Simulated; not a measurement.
**Cu3Sn (Fm-3m): bands and what follows from them**

What do the bands of Cu3Sn (Fm-3m) imply? The runs give the Fermi surface and transport coefficients.

Method: DFT PBE, scalar-relativistic, plane waves, PAW.

5 further runs of the same task are left out: 1 that didn't finish, 4 set aside as unsound or not needed. Runs told in other sessions of the task aren't counted.

## 1. The structure to begin with

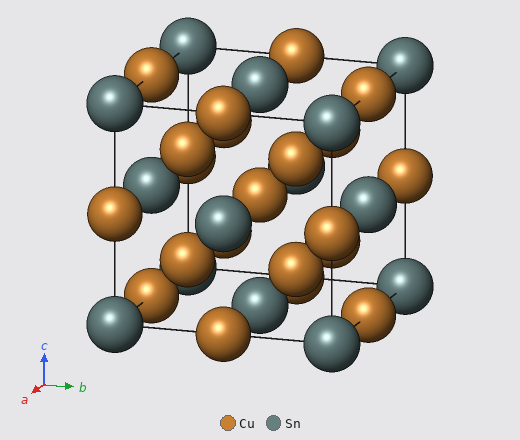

Start, viewed slightly off an axis; copper orange, tin teal. Atoms on the faces are drawn again on the opposite ones. The cell drawn here is the conventional one.

Coordinates:

```cif
data_structure
_symmetry_space_group_name_H-M 'Fm-3m'
_symmetry_Int_Tables_number 225
_cell_length_a 6.1661
_cell_length_b 6.1661
_cell_length_c 6.1661
_cell_angle_alpha 90.000
_cell_angle_beta 90.000
_cell_angle_gamma 90.000
_cell_volume 234.43
loop_
_atom_site_label
_atom_site_type_symbol
_atom_site_symmetry_multiplicity
_atom_site_Wyckoff_symbol
_atom_site_fract_x
_atom_site_fract_y
_atom_site_fract_z
_atom_site_occupancy
Cu1 Cu 4 b 0.50000 0.00000 0.00000 1
Cu2 Cu 8 c 0.25000 0.25000 0.75000 1
Sn1 Sn 4 a 0.00000 0.00000 0.00000 1
```

The cell is the database one, not relaxed. An earlier run on this cell at PBE gave 0.18 GPa at 14.652 Å³/atom (10×10×10 mesh), no gap.

## 2. Bands on a fine mesh, Fermi surface

Contents of input.yaml:

```yaml
crystal:
  lattice:
    - [0.0, 3.0830255029, 3.0830255029]
    - [3.0830255029, 0.0, 3.0830255029]
    - [3.0830255029, 3.0830255029, 0.0]
  atoms:
    - { symbol: Cu, position: [0.5, 0.5, 0.5] }
    - { symbol: Cu, position: [0.75, 0.75, 0.75] }
    - { symbol: Cu, position: [0.25, 0.25, 0.25] }
    - { symbol: Sn, position: [0.0, 0.0, 0.0] }
basis:
  ecutwfc: 420
  ecutrho_ratio: 4
kpoints:
  mp_grid: { grid: [10, 10, 10] }
hamiltonian:
  xc: pbe
scf:
  occupations: { method: gaussian, width: 0.05 }
output:
  forces: true
  stress: true
  eigenvalues: true
  eigenstates:
    nscf_kmesh: { grid: [12, 12, 12] }
    de_dk: true
    e_range: [-2.5, 2.5]
  write_density: true
  write_potential: true
  elf: true
  volumetric_format: npy
```

On the command line:

```console
$ dft run input.yaml --threads 4 --pin off --max-ram 9216MiB --backend cpu --events-out ev --progress --plain --runs-dir out
```

What it wrote:

```text
Warning: RAYON_NUM_THREADS=4 ignored (pool sized by the plan → 4); use --threads N
Engine: dft, aarch64-unknown-linux-gnu
Pseudopotentials: kind: paw
Pseudopotential: Cu, paw, valence charge 19, recommended cutoff 420 eV (normal), Cu.paw
Pseudopotential: Sn, paw, valence charge 14, recommended cutoff 420 eV (normal), Sn.paw
Functional definition: PBE
  parameter kappa = 0.804
  parameter beta = 0.06672455060314922
  exchange = pbe_x(kappa = kappa, mu = beta*pi^2/3)
  correlation = pbe_c(beta = beta)
Crystal: 4 atoms, lattice volume = 58.609 Å³
Basis set: ecut = 420 eV, 1139 PW (Γ), exchange–correlation on 60×60×60 points (8 copies of the dense FFT grid, shifted against one another)
Bands: 43, of which v1, the nominal top of the filled ones, is band 36 counted from 1 (35 counted from 0)
Symmetry: 48 space group operations
Space group: Fm-3m (ITA 225), of the structure as read, at distance tolerance 3.9e-5 Å
k-points: 47 of 1000
Non-local potential: Cu, projectors of the file, l = 0: 3, l = 1: 2, l = 2: 3, l = 3: 1
Non-local potential: Sn, projectors of the file, l = 0: 2, l = 1: 2, l = 2: 2, l = 3: 2
PAW form: soft (Blöchl's): semilocal exchange-correlation on the pseudo side does not see the compensation charge
PAW one-centre angular grid: Cu, 590 points (default); XC on 64 Gauss nodes
PAW one-centre angular grid: Sn, 590 points (default); XC on 64 Gauss nodes
Initial density: superposition of atomic densities (neutral atoms: chi_scale 0, normalization atom), corrected by the library's trained network
Initial wavefunctions: pseudopotential atomic-orbital guess
Functional: x = pbe(κ = 0.804, μ = 0.2195149727645171), c = pbe(β = 0.06672455060314922)
SCF iter   1: F=—  HF=-25899.458486 eV  |F-HF|=—  |Δ(HF+E_count)|=         —  Δρ=3.07e-3  dr2=3.70e-3  ethr=1.77e-3  ⟨swp⟩=6.4  Hψ=7545  notcnv=0  defer=4
preconditioner: auto → none  [insulator: Δε(μ)=0.100 eV  Ē_g=12.862 eV  σ=0.050 eV  W_gap=0.71  n_scr=14 (ndim 8)  ℏωp=33.3 eV  f_vac=0.000  D(μ)=1.12/eV (n_scr^D=8)  ε∞_Penn≈7.7]
SCF iter   2: F=—  HF=-25899.457948 eV  |F-HF|=—  |Δ(HF+E_count)|=   5.39e-4  Δρ=6.68e-4  dr2=1.11e-4  ethr=5.21e-6  ⟨swp⟩=2.0  Hψ=3351  notcnv=0  defer=31
SCF iter   3: F=—  HF=-25899.457971 eV  |F-HF|=—  |Δ(HF+E_count)|=   2.29e-5  Δρ=4.11e-4  dr2=5.49e-5  ethr=1.57e-7  ⟨swp⟩=2.0  Hψ=3481  notcnv=0  defer=31
SCF iter   4: F=—  HF=-25899.457981 eV  |F-HF|=—  |Δ(HF+E_count)|=   1.00e-5  Δρ=5.48e-5  dr2=7.25e-7  ethr=7.73e-8  ⟨swp⟩=2.0  Hψ=2557  notcnv=0  defer=31
SCF iter   5: F=—  HF=-25899.457981 eV  |F-HF|=—  |Δ(HF+E_count)|=   7.39e-8  Δρ=1.98e-5  dr2=1.42e-7  ethr=1.02e-9  ⟨swp⟩=2.0  Hψ=3566  notcnv=0  defer=31
SCF iter   6: F=—  HF=-25899.457981 eV  |F-HF|=—  |Δ(HF+E_count)|=   2.46e-8  Δρ=1.68e-6  dr2=9.76e-10  ethr=2.00e-10  ⟨swp⟩=2.0  Hψ=2666  notcnv=0  defer=31
SCF iter   7: F=—  HF=-25899.457981 eV  |F-HF|=—  |Δ(HF+E_count)|=  8.73e-11  Δρ=5.06e-7  dr2=6.52e-11  ethr=1.38e-12  ⟨swp⟩=2.0  Hψ=3069  notcnv=0  defer=31
SCF iter   8: F=-25899.457981 eV  HF=-25899.457981 eV  |F-HF|=7.28e-12  |Δ(HF+E_count)|=  2.91e-11  Δρ=1.37e-7  dr2=4.66e-12  ethr=1.00e-12  ⟨swp⟩=9.6  Hψ=11041  notcnv=0
SCF 1 converged in 8 iterations: F = -25899.457981 eV  dr2 = 4.66e-12
NSCF: frozen V_eff on 72 k-points
SCF converged after 8 iterations
Free energy (F): -25899.457981 eV
Harris-Foulkes:  -25899.457981 eV  (|F-HF|=7.28e-12)
Internal energy: -25899.456578 eV  (E = F + TS)
E sigma→0 (E₀):  -25899.457279 eV
Entropy (-TS):   -0.001403 eV (-0.351 meV/atom)
Fermi energy:    15.769307 eV
--- Per-component energies (eV) ---
  E_band       = -1177.744237
  E_kinetic    = 1087.889202
  E_local      = -13876.506418  (includes V_loc(G=0)·N_el)
  E_nonlocal   = 1149.992112
  E_hartree    = 6319.056861
  E_xc         = -649.180693
  E_vxc        = -440.439225  (∫ρ·V_xc dr)
  E_paw        = -9139.448506  (= ΣΔE_a)
  E_vpaw       = -1736.794118  (= ΣTr[D̂ρ^β])
  E_aug_tail   = 0.000754  (compensation charges beyond the density's cutoff)
  E_ewald      = -10791.259890
  E_smearing   = -0.001403  (= −TS)
  E_closure    = 0.000000  (closes the sum)
  Σ components = -25899.457981   (vs F -25899.457981, Δ=0.00e0)
--- Forces (eV/Å), atoms counted from 1 ---
  atom   1  Cu     0.00000000    -0.00000000    -0.00000000
  atom   2  Cu     0.00000000     0.00000000    -0.00000000
  atom   3  Cu     0.00000000     0.00000000    -0.00000000
  atom   4  Sn    -0.00000000     0.00000000     0.00000000
  max |Σ_I F_I| component: 5.78e-18 eV/Å
--- Stress (GPa, compression-positive) ---
        0.178057      -0.000000      -0.000000
        0.000000       0.178057      -0.000000
        0.000000      -0.000000       0.178057
  P = ⅓ Tr σ = 0.1781 GPa (1.781 kbar)
--- Band table (eV; the first three rows and the last of 47) ---
  k-point 0: bands = ["-97.3754", "-97.3746", "-96.9465", "-54.7576", "-54.7576", "-54.7576", "-54.7535", "-54.7535", "-54.7535", "-54.3304", "-54.3304", "-54.3304", "-5.9406", "-5.9406", "-5.9406", "-5.8937", "-5.8937", "4.4932", "11.2276", "11.2276", "11.2276", "11.5347", "11.5347", "12.2350", "12.2350", "12.2350", "12.9994", "12.9994", "12.9994", "13.0271", "13.0271", "13.2508", "13.2508", "17.1514", "17.9940", "17.9940", "17.9940", "19.1384", "19.1384", "19.1384", "19.7539", "20.8727", "20.8727"]
  k-point 1: bands = ["-97.3754", "-97.3747", "-96.9465", "-54.7576", "-54.7575", "-54.7575", "-54.7536", "-54.7536", "-54.7535", "-54.3304", "-54.3304", "-54.3304", "-5.9406", "-5.9398", "-5.9398", "-5.8935", "-5.8935", "4.6110", "11.1179", "11.2176", "11.2176", "11.5879", "11.5879", "12.2212", "12.2212", "12.2381", "12.8784", "12.8977", "12.8977", "13.0989", "13.0989", "13.2421", "13.2421", "16.2947", "17.7097", "17.7097", "17.7492", "19.2967", "19.4252", "19.4252", "20.3373", "20.7861", "20.7861"]
  k-point 2: bands = ["-97.3753", "-97.3748", "-96.9465", "-54.7574", "-54.7572", "-54.7572", "-54.7539", "-54.7539", "-54.7537", "-54.3305", "-54.3304", "-54.3304", "-5.9406", "-5.9377", "-5.9377", "-5.8928", "-5.8928", "4.9587", "10.7519", "11.2135", "11.2135", "11.7082", "11.7082", "12.1807", "12.1864", "12.1864", "12.6112", "12.7606", "12.7606", "13.1421", "13.1421", "13.2307", "13.2307", "15.0435", "17.3261", "17.3261", "17.4307", "19.3075", "19.3075", "19.7738", "20.4492", "21.2906", "21.2906"]
  k-point 46: bands = ["-97.3751", "-97.3750", "-96.9465", "-54.7589", "-54.7582", "-54.7566", "-54.7548", "-54.7526", "-54.7524", "-54.3306", "-54.3304", "-54.3302", "-5.9420", "-5.9332", "-5.9232", "-5.8980", "-5.8865", "7.3743", "9.6779", "10.3208", "10.7700", "11.7760", "11.9649", "12.0789", "12.1014", "12.2327", "12.2920", "12.5976", "12.6192", "13.1174", "13.1719", "13.2024", "13.2682", "13.3833", "13.3872", "13.4066", "18.5370", "19.2032", "20.7446", "21.3480", "25.6522", "26.2026", "26.5031"]
--- Fermi surface from the table of eigenstates, both spin states counted (twice the sheets' area in a run without spin) ---
  How far the three rows differ hints at the mesh's error and does not bound it.
  reading                E - E_F (eV)   area (Å⁻²)  resistivity times mean free path along x, y, z (Ω·m²), under one mean free path over the surface
  by tetrahedra               -0.0069       29.252  1.0451e-15  1.0451e-15  1.0451e-15
  by the states' slopes        0.0249       26.802  1.1406e-15  1.1406e-15  1.1406e-15
  on every second point       -0.0783       28.165  1.0854e-15  1.0854e-15  1.0854e-15
```

Wall time 4.4 s (4 threads of Arm Neoverse V1, shared host); peak memory 0.45 GiB.

This gives: volume 14.652 Å³/atom, pressure 0.18 GPa, a metal on this mesh.

Bands that cross the Fermi level on the 12×12×12 mesh (edges cut at 2.5 eV from it):

```
spin  band  lowest (eV)  highest (eV)
both    34        -2.48          1.38
both    35        -2.41          2.22
both    36        -2.41          2.22
```

The maps below are laid out on this run's own conventional cell (a, b, c = 6.166, 6.166, 6.166 Å).

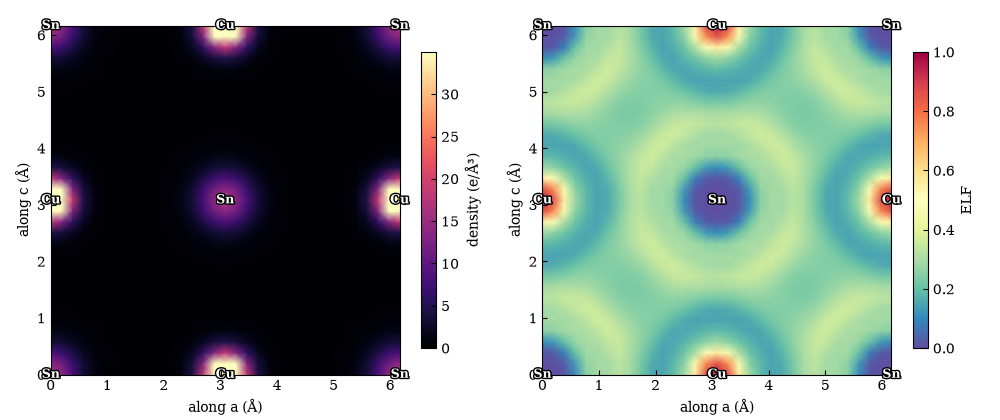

Density (left) and ELF (right) in a lattice plane of the grid's cell (edges 6.17 and 6.17 Å, at 0.000 of the third edge), which holds Cu and Sn. Only atoms in the plane are labelled; the density scale stops at 34.98 e/Å³. Both are smooth fields of the valence electrons: close to the nuclei they are not physical.

## 3. States of the whole zone by energy, transport at constant relaxation time

input.yaml: that of step 2 with these lines changed.

```diff
@@ -23,9 +23,2 @@
   eigenvalues: true
-  eigenstates:
-    nscf_kmesh: { grid: [12, 12, 12] }
-    de_dk: true
-    e_range: [-2.5, 2.5]
-  write_density: true
-  write_potential: true
-  elf: true
-  volumetric_format: npy
+  states_by_energy: { minimum_broadening: 0.05 }
```

On the command line:

```console
$ dft run input.yaml --threads 4 --pin off --max-ram 9216MiB --backend cpu --events-out ev --progress --plain --runs-dir out
```

What it wrote:

```text
Warning: RAYON_NUM_THREADS=4 ignored (pool sized by the plan → 4); use --threads N
[... 9 set-up lines as earlier in the session ...]
Crystal: 4 atoms, lattice volume = 58.609 Å³
Basis set: ecut = 420 eV, 1139 PW (Γ), exchange–correlation on 60×60×60 points (8 copies of the dense FFT grid, shifted against one another)
Bands: 43, of which v1, the nominal top of the filled ones, is band 36 counted from 1 (35 counted from 0)
[... 2 set-up lines as earlier in the session ...]
k-points: 47 of 1000
[... 8 set-up lines as earlier in the session ...]
SCF iter   1: F=—  HF=-25899.458486 eV  |F-HF|=—  |Δ(HF+E_count)|=         —  Δρ=3.07e-3  dr2=3.70e-3  ethr=1.77e-3  ⟨swp⟩=6.4  Hψ=7545  notcnv=0  defer=4
preconditioner: auto → none  [insulator: Δε(μ)=0.100 eV  Ē_g=12.862 eV  σ=0.050 eV  W_gap=0.71  n_scr=14 (ndim 8)  ℏωp=33.3 eV  f_vac=0.000  D(μ)=1.12/eV (n_scr^D=8)  ε∞_Penn≈7.7]
SCF iter   2: F=—  HF=-25899.457948 eV  |F-HF|=—  |Δ(HF+E_count)|=   5.39e-4  Δρ=6.68e-4  dr2=1.11e-4  ethr=5.21e-6  ⟨swp⟩=2.0  Hψ=3351  notcnv=0  defer=31
SCF iter   3: F=—  HF=-25899.457971 eV  |F-HF|=—  |Δ(HF+E_count)|=   2.29e-5  Δρ=4.11e-4  dr2=5.49e-5  ethr=1.57e-7  ⟨swp⟩=2.0  Hψ=3481  notcnv=0  defer=31
SCF iter   4: F=—  HF=-25899.457981 eV  |F-HF|=—  |Δ(HF+E_count)|=   9.90e-6  Δρ=5.48e-5  dr2=7.25e-7  ethr=7.73e-8  ⟨swp⟩=2.0  Hψ=2557  notcnv=0  defer=31
SCF iter   5: F=—  HF=-25899.457981 eV  |F-HF|=—  |Δ(HF+E_count)|=   2.48e-8  Δρ=1.99e-5  dr2=1.42e-7  ethr=1.02e-9  ⟨swp⟩=2.0  Hψ=3566  notcnv=0  defer=31
SCF iter   6: F=-25899.457981 eV  HF=-25899.457981 eV  |F-HF|=5.20e-10  |Δ(HF+E_count)|=   2.46e-8  Δρ=1.68e-6  dr2=9.48e-10  ethr=1.41e-10  ⟨swp⟩=7.6  Hψ=8460  notcnv=0
SCF 1 converged in 6 iterations: F = -25899.457981 eV  dr2 = 9.48e-10
NSCF: frozen V_eff on 8 k-points
SCF converged after 6 iterations
Free energy (F): -25899.457981 eV
Harris-Foulkes:  -25899.457981 eV  (|F-HF|=5.20e-10)
Internal energy: -25899.456578 eV  (E = F + TS)
E sigma→0 (E₀):  -25899.457279 eV
Entropy (-TS):   -0.001403 eV (-0.351 meV/atom)
Fermi energy:    15.769310 eV
--- Per-component energies (eV) ---
  E_band       = -1177.743991
  E_kinetic    = 1087.889225
  E_local      = -13876.503964  (includes V_loc(G=0)·N_el)
  E_nonlocal   = 1149.991767
  E_hartree    = 6319.054773
  E_xc         = -649.180759
  E_vxc        = -440.439308  (∫ρ·V_xc dr)
  E_paw        = -9139.448483  (= ΣΔE_a)
  E_vpaw       = -1736.791790  (= ΣTr[D̂ρ^β])
  E_aug_tail   = 0.000754  (compensation charges beyond the density's cutoff)
  E_ewald      = -10791.259890
  E_smearing   = -0.001403  (= −TS)
  E_closure    = -0.000000  (closes the sum)
  Σ components = -25899.457981   (vs F -25899.457981, Δ=0.00e0)
--- Forces (eV/Å), atoms counted from 1 ---
  atom   1  Cu     0.00000000    -0.00000000     0.00000000
  atom   2  Cu     0.00000000    -0.00000000    -0.00000000
  atom   3  Cu     0.00000000     0.00000000    -0.00000000
  atom   4  Sn    -0.00000000    -0.00000000    -0.00000000
  max |Σ_I F_I| component: 2.08e-17 eV/Å
--- Stress (GPa, compression-positive) ---
        0.178023      -0.000000       0.000000
       -0.000000       0.178023       0.000000
       -0.000000       0.000000       0.178023
  P = ⅓ Tr σ = 0.1780 GPa (1.780 kbar)
--- Band table (eV; the first three rows and the last of 47) ---
  k-point 0: bands = ["-97.3754", "-97.3746", "-96.9464", "-54.7576", "-54.7576", "-54.7576", "-54.7535", "-54.7535", "-54.7535", "-54.3304", "-54.3304", "-54.3304", "-5.9407", "-5.9407", "-5.9407", "-5.8938", "-5.8938", "4.4932", "11.2276", "11.2276", "11.2276", "11.5347", "11.5347", "12.2350", "12.2350", "12.2350", "12.9994", "12.9994", "12.9994", "13.0272", "13.0272", "13.2508", "13.2508", "17.1514", "17.9940", "17.9940", "17.9940", "19.1384", "19.1384", "19.1384", "19.7539", "20.8727", "20.8727"]
  k-point 1: bands = ["-97.3754", "-97.3747", "-96.9465", "-54.7575", "-54.7575", "-54.7575", "-54.7536", "-54.7536", "-54.7535", "-54.3304", "-54.3304", "-54.3304", "-5.9406", "-5.9398", "-5.9398", "-5.8935", "-5.8935", "4.6110", "11.1179", "11.2176", "11.2176", "11.5879", "11.5879", "12.2212", "12.2212", "12.2381", "12.8784", "12.8977", "12.8977", "13.0989", "13.0989", "13.2422", "13.2422", "16.2947", "17.7097", "17.7097", "17.7492", "19.2967", "19.4252", "19.4252", "20.3373", "20.7861", "20.7861"]
  k-point 2: bands = ["-97.3753", "-97.3748", "-96.9465", "-54.7574", "-54.7572", "-54.7572", "-54.7539", "-54.7539", "-54.7536", "-54.3305", "-54.3304", "-54.3304", "-5.9406", "-5.9377", "-5.9377", "-5.8929", "-5.8929", "4.9587", "10.7519", "11.2135", "11.2135", "11.7083", "11.7083", "12.1808", "12.1864", "12.1864", "12.6112", "12.7607", "12.7607", "13.1421", "13.1421", "13.2307", "13.2307", "15.0435", "17.3261", "17.3261", "17.4306", "19.3075", "19.3075", "19.7738", "20.4492", "21.2906", "21.2906"]
  k-point 46: bands = ["-97.3750", "-97.3750", "-96.9465", "-54.7589", "-54.7582", "-54.7566", "-54.7547", "-54.7525", "-54.7524", "-54.3306", "-54.3304", "-54.3301", "-5.9421", "-5.9332", "-5.9232", "-5.8981", "-5.8865", "7.3743", "9.6779", "10.3208", "10.7700", "11.7761", "11.9649", "12.0789", "12.1014", "12.2327", "12.2920", "12.5976", "12.6192", "13.1174", "13.1719", "13.2024", "13.2682", "13.3833", "13.3872", "13.4066", "18.5371", "19.2032", "20.7446", "21.3480", "25.6522", "26.2026", "26.5031"]
```

Wall time 4 min (4 threads of Arm Neoverse V1, shared host); peak memory 0.81 GiB.

This gives: volume 14.652 Å³/atom, pressure 0.18 GPa, no gap.

A script then sums the file of states by energy over Fermi windows, for rigid-band transport at a constant relaxation time τ. Negative carriers are holes, and the chemical potential counts from the run's Fermi level:

```
T (K)  electrons added (10¹⁹ cm⁻³)  chemical potential (eV)  σ/τ xx (10²⁰/Ω m s)  Seebeck xx (μV/K)  Lorenz xx (10⁻⁸ V²/K²)
  600                            0                    0.009                 11.4                  3                    2.43
  600                            1                    0.010                 11.4                  3                    2.43
  600                           -1                    0.008                 11.4                  3                    2.43
  600                           10                    0.016                 11.4                  3                    2.43
  600                          -10                    0.002                 11.5                  3                    2.43
  600                          100                    0.075                 11.3                  3                    2.43
  600                         -100                   -0.055                 11.6                  3                    2.43
  900                            0                    0.012                 11.4                  5                    2.42
  900                            1                    0.012                 11.4                  5                    2.42
  900                           -1                    0.011                 11.4                  5                    2.42
  900                           10                    0.018                 11.4                  5                    2.42
  900                          -10                    0.005                 11.4                  4                    2.42
  900                          100                    0.078                 11.2                  5                    2.42
  900                         -100                   -0.053                 11.6                  4                    2.41
```

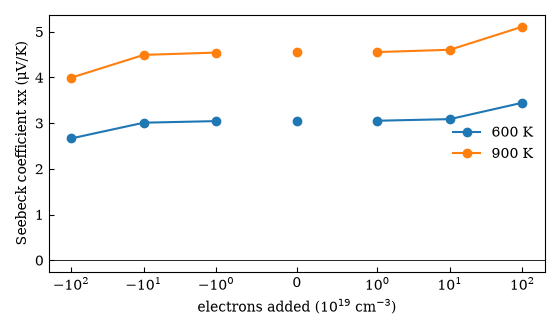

Seebeck coefficient against doping.

## 4. Outcome

```
                               quantity                                                value
       Fermi-surface area, spins summed                                            29.25 Å⁻²
resistivity × mean free path, xx and zz                              1.05, 1.05 × 10⁻¹⁵ Ω m²
                  largest S²σ/τ along x  at 900 K with 100 × 10¹⁹ cm⁻³ electrons, S = 5 μV/K
```

What this shows: On the fine mesh the Fermi surface has sheets from 3 bands. Among the cases computed, S²σ/τ along x is largest at 900 K for electron doping of 100 × 10¹⁹ cm⁻³. That is the edge of the range tried, not a located peak. Spin–orbit coupling is left out, though the cell holds Sn; it can open a gap where p bands cross.
